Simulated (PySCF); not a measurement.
# ICl (iodine monochloride) at M06-2X/def2-TZVP (core potential)

What is the vertical ionisation energy of ICl (iodine monochloride) at M06-2X/def2-TZVP (core potential)? Input form: a Python script.

The results are computed with PySCF 2.14.0.

2 further runs of the same task are left out: 2 set aside as unsound or not needed. Runs told in other sessions of the task aren't counted.

### 1 The system as given

ICl: 2 atoms, total charge 0, spin state singlet. As SMILES, `ClI`. Geometry: relaxed at GFN2-xTB.

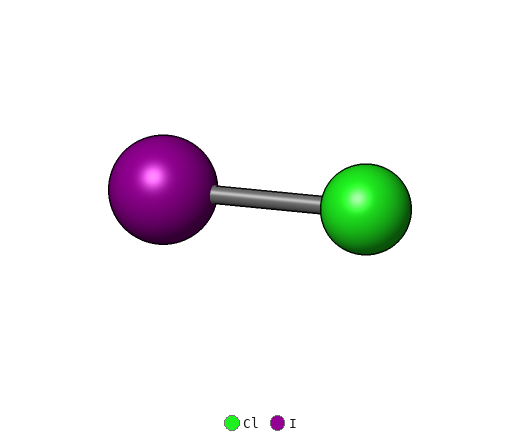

The structure, seen from a chosen angle (chlorine green, iodine purple).

### 2 A single-point energy at M06-2X/def2-TZVP (core potential)

Input file job.py:

```python
from pyscf import gto, dft

mol = gto.M(
    atom='Cl 0.000000 0.000000 0.000000; I 0.000000 0.000000 2.306520',
    basis='def2-tzvp',
    verbose=4,
    ecp={'I': 'def2-svp'},
    max_memory=1860,
    spin=0,
)

mf = dft.RKS(mol, xc='m06-2x')
mf.conv_tol = 1e-10
mf.grids.level = 5
mf.kernel()
if not mf.converged:
    mf = mf.newton().run(mf.mo_coeff, mf.mo_occ)

e_final = mf.e_tot
print(f'total energy: {e_final:.8f} hartree')
```

Command:

```bash
$ OMP_NUM_THREADS=1 python job.py
```

Standard output:

```text
PySCF version 2.14.0

[INPUT] num. atoms = 2
[INPUT] num. electrons = 42
[INPUT] charge = 0
[INPUT] spin (= nelec alpha-beta = 2S) = 0
[INPUT] symmetry False subgroup None
[INPUT] Mole.unit = angstrom
[INPUT] Symbol           X                Y                Z      unit          X                Y                Z       unit  Magmom
[INPUT]  1 Cl     0.000000000000   0.000000000000   0.000000000000 AA    0.000000000000   0.000000000000   0.000000000000 Bohr   0.0
[INPUT]  2 I      0.000000000000   0.000000000000   2.306520000000 AA    0.000000000000   0.000000000000   4.358691100832 Bohr   0.0

nuclear repulsion = 97.5063362299048
number of shells = 29
number of NR pGTOs = 158
number of NR cGTOs = 87
basis = def2-tzvp
ecp = {'I': 'def2-svp'}

******** <class 'pyscf.dft.rks.RKS'> ********
method = RKS
initial guess = minao
damping factor = 0
level_shift factor = 0
DIIS = <class 'pyscf.scf.diis.CDIIS'>
diis_start_cycle = 1
diis_space = 8
diis_damp = 0
SCF conv_tol = 1e-10
SCF conv_tol_grad = None
SCF max_cycles = 50
direct_scf = True
direct_scf_tol = 1e-13
XC library pyscf.dft.libxc version 7.0.0
    S. Lehtola, C. Steigemann, M. J.T. Oliveira, and M. A.L. Marques.,  SoftwareX 7, 1–5 (2018)
XC functionals = m06-2x
    Y. Zhao and D. G. Truhlar.,  Theor. Chem. Acc. 120, 215 (2008)
    Y. Zhao and D. G. Truhlar.,  Theor. Chem. Acc. 120, 215 (2008)
radial grids:
    Treutler-Ahlrichs [JCP 102, 346 (1995); DOI:10.1063/1.469408] (M4) radial grids

becke partition: Becke, JCP 88, 2547 (1988); DOI:10.1063/1.454033
pruning grids: <function nwchem_prune>
grids dens level: 5
symmetrized grids: False
atomic radii adjust function: <function treutler_atomic_radii_adjust>
small_rho_cutoff = 0
Set gradient conv threshold to 1e-05
Initial guess from minao.
tot grids = 89872
init E= -715.582249106592
  HOMO = -0.738971493967486  LUMO = -0.691584416019121  gap/eV = 1.28947
cycle= 1 E= -756.029994041924  delta_E= -40.4  |g|= 3.23  |ddm|= 18.8
  HOMO = 0.00876940524155797  LUMO = 0.0416040662779072  gap/eV = 0.89348
cycle= 2 E= -755.988578326821  delta_E= 0.0414  |g|=  3.2  |ddm|= 7.47
  HOMO = -0.298659705386489  LUMO = -0.0928653501113814  gap/eV = 5.59995
cycle= 3 E= -757.787429108351  delta_E= -1.8  |g|= 0.38  |ddm|= 3.42
  HOMO = -0.325393119234686  LUMO = -0.111393371767292  gap/eV = 5.82323
cycle= 4 E= -757.802003581021  delta_E= -0.0146  |g|= 0.311  |ddm|= 0.566
  HOMO = -0.329032922627016  LUMO = -0.0894536989002006  gap/eV = 6.51928
cycle= 5 E= -757.821548510167  delta_E= -0.0195  |g|= 0.0409  |ddm|= 0.257
  HOMO = -0.330623007873756  LUMO = -0.0888230191743844  gap/eV = 6.57971
cycle= 6 E= -757.821926604019  delta_E= -0.000378  |g|= 0.00847  |ddm|= 0.0338
  HOMO = -0.330475760189488  LUMO = -0.0879494902160474  gap/eV = 6.59948
cycle= 7 E= -757.821952949637  delta_E= -2.63e-05  |g|= 0.00226  |ddm|= 0.0153
  HOMO = -0.330343274295669  LUMO = -0.0877843057631935  gap/eV = 6.60037
cycle= 8 E= -757.821954284404  delta_E= -1.33e-06  |g|= 0.000524  |ddm|= 0.00262
  HOMO = -0.330402106678869  LUMO = -0.087852581898332  gap/eV = 6.60011
cycle= 9 E= -757.821954398273  delta_E= -1.14e-07  |g|= 0.000207  |ddm|= 0.00097
  HOMO = -0.330410664075526  LUMO = -0.0878439527347155  gap/eV = 6.60058
cycle= 10 E= -757.821954412064  delta_E= -1.38e-08  |g|= 2.61e-05  |ddm|= 0.000316
  HOMO = -0.330411061677901  LUMO = -0.0878454756972644  gap/eV = 6.60055
cycle= 11 E= -757.821954412396  delta_E= -3.32e-10  |g|= 5.93e-06  |ddm|= 5.81e-05
  HOMO = -0.330410769105761  LUMO = -0.0878450675428297  gap/eV = 6.60055
cycle= 12 E= -757.82195441241  delta_E= -1.49e-11  |g|= 1.55e-06  |ddm|= 1.38e-05
  HOMO = -0.330410819228816  LUMO = -0.0878450160126221  gap/eV = 6.60055
Extra cycle  E= -757.82195441241  delta_E=    0  |g|= 1.28e-06  |ddm|= 2.17e-06
converged SCF energy = -757.82195441241
total energy: -757.82195441 hartree
```

Wall time 15 s (1 thread of Arm Neoverse V1, shared host); peak memory 0.44 GiB.

### 3 The doublet cation at the same level

Input file job.py:

```python
from pyscf import gto, dft

mol = gto.M(
    atom=[
    ('Cl', (0.000000, 0.000000, 0.000000)),
    ('I', (0.000000, 0.000000, 2.306520)),
],
    verbose=3,
    charge=1,
    basis='def2-tzvp',
    ecp={'I': 'def2-svp'},
    spin=1,
    max_memory=1860,
)

ks = dft.UKS(mol, xc='m06-2x')
ks.conv_tol = 1e-10
ks.grids.level = 5
ks.kernel()
if not ks.converged:
    ks = ks.newton().run(ks.mo_coeff, ks.mo_occ)

energy = ks.e_tot
print('Final energy', energy)
```

Command:

```bash
$ OMP_NUM_THREADS=1 python job.py
```

Standard output:

```text
WARN: HOMO -0.738971493967468 >= LUMO -0.738971493967478

WARN: HOMO -0.263093566447376 >= LUMO -0.262456084232855

converged SCF energy = -757.446335361401  <S^2> = 0.75838346  2S+1 = 2.008366
Final energy -757.4463353614011
```

Wall time 38 s (1 thread of Arm Neoverse V1, shared host); peak memory 0.45 GiB.

### 4 Outcome

Level: M06-2X/def2-TZVP (core potential).

| quantity | value |
| --- | --- |
| singlet ICl: total energy | -757.82195 Eh |
| singlet ICl: dipole moment | 1.24 D |
| singlet ICl: HOMO energy | -8.99 eV |
| singlet ICl: LUMO energy | -2.39 eV |
| singlet ICl: HOMO–LUMO gap | 6.60 eV |
| doublet cation: total energy | -757.44634 Eh |
| doublet cation: HOMO energy (highest over α and β) | -15.92 eV |
| doublet cation: LUMO energy (lowest over α and β) | -11.20 eV |
| doublet cation: ⟨S²⟩ | 0.758 |
| vertical ionisation energy (to the doublet cation) | 10.221 eV |

**Reading.** Removing an electron at fixed nuclei costs 10.22 eV (236 kcal/mol). −ε(HOMO) before ionisation, 8.99 eV, is 1.23 eV below this ionisation energy.
